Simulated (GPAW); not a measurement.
# Bands by layer and vacuum level of monolayer Nb2CS2

How far below the vacuum do the levels of monolayer Nb2CS2 lie, and where along the normal do they sit?

Main program and level: GPAW 26.7.0; DFT, LDA, PAW datasets of GPAW, plane waves, scalar-relativistic.

**1. Set-up**

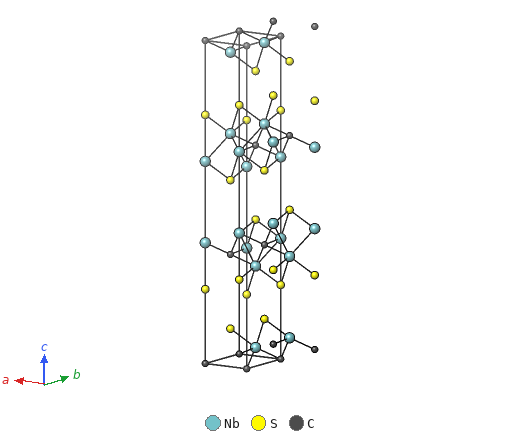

Start, viewed from a free direction; niobium teal, sulfur yellow, carbon dark grey. 1×2×1 cells are drawn. This picture shows the conventional cell, with its axes. Bonds to atoms that aren't drawn are left out. Some periodic images of atoms are drawn too.

As a file:

```xyz
5
Lattice="1.6370 0.9451 8.4883 -1.6370 0.9451 8.4883 0.0000 -1.8902 8.4883" Properties=species:S:1:pos:R:3 pbc="T T T"
Nb    0.0000    0.0000   15.9411
Nb    0.0000    0.0000    9.5239
S     0.0000    0.0000   19.6080
S     0.0000    0.0000    5.8569
C     0.0000    0.0000    0.0000
```

**2. The crystal that the slab is cut from**

The crystal itself, as given and without relaxation, is the reference for what the surface changes.

Input file run.py:

```python
import json
import numpy as np
from ase import Atoms
from ase.parallel import paropen
from gpaw import GPAW, PW, FermiDirac, Mixer, MixerDif, setup_paths

atoms = Atoms(['Nb', 'Nb', 'S', 'S', 'C'],
              cell=[[1.637, 0.945122, 8.488333], [-1.637, 0.945122, 8.488333], [0.0, -1.890245, 8.488333]],
              scaled_positions=[[0.626, 0.626, 0.626], [0.374, 0.374, 0.374], [0.77, 0.77, 0.77], [0.23, 0.23, 0.23], [0.0, 0.0, 0.0]],
              pbc=(True, True, True))
params = dict(mode=PW(500),
              xc='LDA',
              kpts={'size': (10, 10, 10), 'gamma': True},
              occupations=FermiDirac(0.02),
              nbands=-12,
              maxiter=200,
              txt='gs.txt')
atoms.calc = calc = GPAW(**params)
atoms.get_potential_energy()
ef = calc.get_fermi_level()
nk, ns = len(calc.get_ibz_k_points()), calc.get_number_of_spins()
out = dict(free=atoms.get_potential_energy(force_consistent=True), ef=ef, nel=calc.get_number_of_electrons(), cell=atoms.cell[:], frac=atoms.get_scaled_positions(wrap=False),
           eig=[[calc.get_eigenvalues(k, s) for k in range(nk)] for s in range(ns)], forces=atoms.get_forces(apply_constraint=False))
out['site_potential'] = calc.get_atomic_electrostatic_potentials()
dense = calc.fixed_density(kpts={'size': (12, 12, 12), 'gamma': True}, txt='dos.txt')
out['eig_dense'] = [[dense.get_eigenvalues(k, s) for k in range(len(dense.get_ibz_k_points()))] for s in range(ns)]
dos = dense.dos(shift_fermi_level=False)
e = ef + np.arange(-30, 12, 0.05)
out['e'], out['dos'] = e - ef, dos.raw_dos(e, width=0.1)
with paropen('out.json', 'w') as f:
    json.dump(out, f, default=lambda a: a.tolist())
```

The run is started by

```console
> OMP_NUM_THREADS=1 mpirun -n 4 gpaw python run.py > run.log
```

Log:

```text
__  _  _
 | _ |_)|_||  |
 |__||  | ||/\| - 26.7.0

units:  Angstrom and eV
cores:  4
OpenMP: True

Versions:

Paths:

Git-hashes:

OMP_NUM_THREADS: 1

Environment variables:
  GPAW_CPUPY:          False
  GPAW_DEBUG:          False
  GPAW_MPI_BACKEND:    cgpaw
  GPAW_MPI_OPTIONS:    None
  GPAW_NO_C_EXTENSION: False
  GPAW_NO_GPU_MPI:     False
  GPAW_TRACE:          False
  GPAW_USE_GPUS:       False

Input parameters:
  mode=PW(ecut=500.0),
  kpts=MonkhorstPack(size=(10, 10, 10), gamma=True),
  maxiter=200,
  nbands=-12,
  occupations=Occupations(name='fermi-dirac', width=0.02, fixmagmom=False),
  xc=XC(name='LDA')

Diagonalizing LCAO Hamiltonian
Converting LCAO to pw mode

       S

       Nb

       Nb

       S

       C

Atoms  # Å, Bohr magnetons
|   | symbol |         x |         y |         z |    initial magnetic moments |
|---|--------|-----------|-----------|-----------|-----------------------------|
| 0 |     Nb | -0.000000 | -0.000001 | 15.941089 | ( 0.0000,  0.0000,  0.0000) |
| 1 |     Nb | -0.000000 | -0.000000 |  9.523910 | ( 0.0000,  0.0000,  0.0000) |
| 2 |      S |  0.000000 | -0.000001 | 19.608049 | ( 0.0000,  0.0000,  0.0000) |
| 3 |      S | -0.000000 | -0.000000 |  5.856950 | ( 0.0000,  0.0000,  0.0000) |
| 4 |      C |  0.000000 |  0.000000 |  0.000000 | ( 0.0000,  0.0000,  0.0000) |

Unit cell  # Å
| periodic |         x |         y |        z |  lengths |    angles |
|----------|-----------|-----------|----------|----------|-----------|
|      yes |  1.637000 |  0.945122 | 8.488333 | 8.696253 | 21.700411 |
|      yes | -1.637000 |  0.945122 | 8.488333 | 8.696253 | 21.700411 |
|      yes |  0.000000 | -1.890245 | 8.488333 | 8.696253 | 21.700413 |

Number of symmetries: 4
Symmetry operations  # r_c * U_cc + t_c -> r_c
|   | kind |            matrix            |
|---|------|------------------------------|
| 0 |  E   |  1, 0, 0,  0, 1, 0,  0, 0, 1 |
| 1 |  σ   |  0, 1, 0,  1, 0, 0,  0, 0, 1 |
| 2 |  C2  |  0,-1, 0, -1, 0, 0,  0, 0,-1 |
| 3 |  i   | -1, 0, 0,  0,-1, 0,  0, 0,-1 |

BZ-sampling:
  Number of BZ points: 1000
  Number of IBZ points: 282

  Monkhorst-Pack size: [10, 10, 10]
  Monkhorst-Pack shift: [0.05, 0.05, 0.05]

K-points  # in reciprocal-cell coordinates
|     |                                coordinates |     weight |
|-----|--------------------------------------------|------------|
|   0 | (  0.00000000,   0.00000000,   0.00000000) | 0.00100000 |
|   1 | (  0.00000000,   0.00000000,   0.10000000) | 0.00200000 |
|   2 | (  0.00000000,   0.00000000,   0.20000000) | 0.00200000 |
|   3 | (  0.00000000,   0.00000000,   0.30000000) | 0.00200000 |
|   4 | (  0.00000000,   0.00000000,   0.40000000) | 0.00200000 |
|   5 | (  0.00000000,   0.00000000,   0.50000000) | 0.00100000 |
|   6 | (  0.10000000,  -0.10000000,   0.00000000) | 0.00200000 |
|   7 | (  0.10000000,  -0.10000000,   0.10000000) | 0.00400000 |
|   8 | (  0.10000000,  -0.10000000,   0.20000000) | 0.00400000 |
|   9 | (  0.10000000,  -0.10000000,   0.30000000) | 0.00400000 |
| ... |                                            |            |
| 281 | (  0.50000000,   0.50000000,   0.50000000) | 0.00100000 |

Plane wave coefficients: 2032
Cutoff: 500.0 eV

Spin-components: 1 (collinear spins)
Bands:           33
Projectors:      27
Spin-degeneracy: 2
Datatype:        complex128

  Storage: CPU
  Wave functions: 291_389_472 bytes (72_847_368 per core)
  Projectors: 264_899_520 bytes (66_224_880 per core)

Parallelization:
  kpt:    4
  domain: 1
  band:   1

Density:
  Valence electrons: 42.0
  Components: 1
  Grid points: [45 45 45]
  Charge: 0.0  # |e|

Potential:
  Grid points: [45 45 45]

species:
  Nb:
    name:    Niobium
    Z:       41.0
    valence: 13
    core:    28
    charge:  0.0  # [|e|]
    file:    Nb.LDA.gz
    compensation charges:
      type: gauss
      rc: 0.40  # [Å]
      lmax: 2
    cutoffs:
      filter: 2.35  # [Å]
      core: 1.51  # [Å]
    projectors
    | kind |    occ | energy [eV] | rcut [Å] |
    |------|--------|-------------|----------|
    |   4s |  2.000 |     -58.430 |    1.323 |
    |   5s |  1.000 |      -4.193 |    1.323 |
    |   4p |  6.000 |     -34.616 |    1.323 |
    |   5p |  0.000 |      -1.221 |    1.323 |
    |   4d |  4.000 |      -3.208 |    1.244 |
    |    d |        |      24.003 |    1.244 |

    Using partial waves for Nb as LCAO basis

  S:
    name:    Sulfur
    Z:       16.0
    valence: 6
    core:    10
    charge:  0.0  # [|e|]
    file:    S.LDA.gz
    compensation charges:
      type: gauss
      rc: 0.24  # [Å]
      lmax: 2
    cutoffs:
      filter: 1.77  # [Å]
      core: 1.66  # [Å]
    projectors
    | kind |    occ | energy [eV] | rcut [Å] |
    |------|--------|-------------|----------|
    |   3s |  2.000 |     -17.278 |    0.974 |
    |   3p |  4.000 |      -7.106 |    0.979 |
    |    s |        |       9.933 |    0.974 |
    |    p |        |      20.105 |    0.979 |
    |    d |        |       0.000 |    0.900 |

    Using partial waves for S as LCAO basis

  C:
    name:    Carbon
    Z:       6.0
    valence: 4
    core:    2
    charge:  0.0  # [|e|]
    file:    C.LDA.gz
    compensation charges:
      type: gauss
      rc: 0.20  # [Å]
      lmax: 2
    cutoffs:
      filter: 1.14  # [Å]
      core: 1.14  # [Å]
    projectors
    | kind |    occ | energy [eV] | rcut [Å] |
    |------|--------|-------------|----------|
    |   2s |  2.000 |     -13.639 |    0.635 |
    |   2p |  2.000 |      -5.414 |    0.635 |
    |    s |        |      13.573 |    0.635 |
    |    p |        |      21.797 |    0.635 |
    |    d |        |       0.000 |    0.635 |

    Using partial waves for C as LCAO basis

Reference energy: -230259.030542  # eV

eigensolver:
  PPCG
  Converge bands: occupied
  niter=2

density mixing:
  MSR1-Mixer
  Pratt-step length: 0.05
  Maximum mixing coefficient: 0.75
  Old densities: 10
  SVD Regularization: 0.005
  Good broyden scale: 1.0
  Trust region scale: 1.0
  Backstep threshold: 4.0
  History deletion threshold: 6.0
  Fourier metric: weight=20.0, sigma=0.015

occupation numbers:
  Fermi-Dirac:
    width: 0.0200  # eV

poisson solver:
  ecut: 4000.0  # eV

xc functional:
  name: None

Initialization done in: 30.647 s

convergence criteria:
- Maximum [total energy] change in last 3 cyles: 0.0005 eV / valence electron
- Maximum integral of absolute [dens]ity change: 0.0001 electrons / valence electron
- Maximum integral of absolute [eigenst]ate change: 4e-08 eV^2 / valence electron
maximum number of iterations: 200

SCF iterations
|iter     |     time |      energy | eigst |  dens |
|---------|----------|-------------|-------|-------|
|iter:   1|       0s |  -52.512301 | +0.25 |       |
|iter:   2|      30s |  -50.922916 | -1.56 | -0.89 |
|iter:   3|      60s |  -46.981407 | -0.62 | -0.95 |
|iter:   4|      90s |  -47.165208 | -1.68 | -1.58 |
|iter:   5|     121s |  -46.909250 | -2.02 | -1.54 |
|iter:   6|     151s |  -46.892257 | -3.03 | -1.87 |
|iter:   7|     182s |  -46.891643c| -4.25 | -2.77 |
|iter:   8|     213s |  -46.891647c| -5.66 | -3.34 |
|iter:   9|     244s |  -46.891647c| -6.99 | -3.93 |
|iter:  10|     259s |  -46.891647c| -7.45c| -4.52c|

Converged in 10 steps
SCF loop duration: 287.044 s (28.704 s/step)
Energy contributions relative to reference atoms: (reference = -230259.030542)

Energy contributions:
  Kinetic:          41.646213
  Coulomb:         -48.855327
  Zero:             -0.272471
  External:          0.000000
  Xc:              -39.408347
  Entropy:          -0.003429
  Spinorbit:         0.000000
  ----------------------------
  Free energy:     -46.893361
  Extrapolated:    -46.891647

dipole moment: (-0.000000, 0.000002, -50.511072)  # |e|*Ang

Fermi level: 8.520
Eigenvalues  # (at kpt = [0.000, 0.000, 0.000])
| band index |      eig [eV] | occ [0-2] |
|------------|---------------|-----------|
|          0 |       -46.607 |     2.000 |
|        ... |               |           |
|         12 |         3.106 |     2.000 |
|         13 |         3.106 |     2.000 |
|         14 |         4.835 |     2.000 |
|         15 |         6.608 |     2.000 |
|         16 |         6.608 |     2.000 |
|         17 |         7.250 |     2.000 |
|         18 |         7.250 |     2.000 |
|         19 |         7.732 |     2.000 |
|         20 |         8.689 |     0.000 |
|         21 |         8.689 |     0.000 |
|         22 |         9.133 |     0.000 |
|         23 |        10.766 |     0.000 |
|         24 |        10.766 |     0.000 |
|         25 |        10.932 |     0.000 |
|         26 |        11.848 |     0.000 |
|         27 |        11.848 |     0.000 |
|        ... |               |           |
|         32 |        17.401 |     0.000 |

No gap
No difference between direct/indirect transitions

Forces  # eV/Ang
|       x |        y |        z |
|---------|----------|----------|
| 0.00000 | -0.00000 | -3.13908 |  # Nb   0
| 0.00000 |  0.00000 |  3.13908 |  # Nb   1
| 0.00000 | -0.00000 |  0.56295 |  # S    2
| 0.00000 |  0.00000 | -0.56295 |  # S    3
| 0.00000 |  0.00000 |  0.00000 |  # C    4

Force computation time: 0.534  # s
```

Run time: 11 min. Hardware: 4 MPI ranks of Arm Neoverse V2, shared host; 44 min of CPU time.

This step gave:

* free energy: -46.89 eV
* Fermi energy: 8.520 eV
* DOS at the Fermi level: 1.143 states/eV/cell

The DOS has structure finer than the step of the table below, so its rows give means over 1 eV, whole bins alone (the curve runs from -15 to 6.4 eV). Peaks (eV: height): -12.1: 4.49, -11.0: 5.62, -5.1: 5.11, -4.9: 5.05, -2.3: 5.60, 3.1: 8.43, 6.3: 4.73.

DOS against E, zero at the Fermi level; means over each step:

```tsv
E (eV)	DOS (states/eV/cell)
-14	0.114
-13	1.41
-12	2.47
-11	2.00
-10	0.00440
-9	0
-8	0
-7	0.157
-6	1.96
-5	3.69
-4	3.78
-3	3.51
-2	4.22
-1	2.08
0	1.53
1	1.61
2	1.87
3	5.29
4	2.16
5	1.90
```

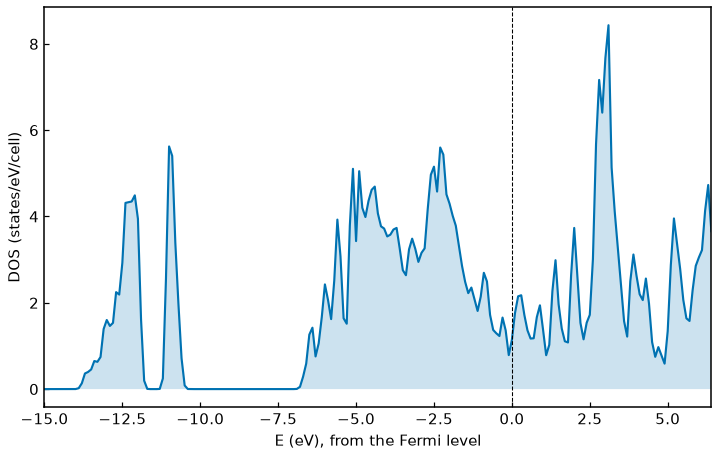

DOS, plotted against E.

The DOS rests on a finite mesh, so a small value at the Fermi level is uncertain.

(Part 1 of 5 ends here.)

[Logs are printed without paths, hosts, clocks, repeated set-up lines and the standing remarks that a program may print on its own settings, such as how far it seeks lower states.]

[Hosts, paths, dates, database ids (printed as entryN), source tags and the programs' standing remarks are cut or masked in the printed files.]

[Maps of the electrostatic potential energy from the unnamed code leave out the sawtooth potential of an applied field or a dipole correction, so their vacuum need not be flat; work functions include it.]
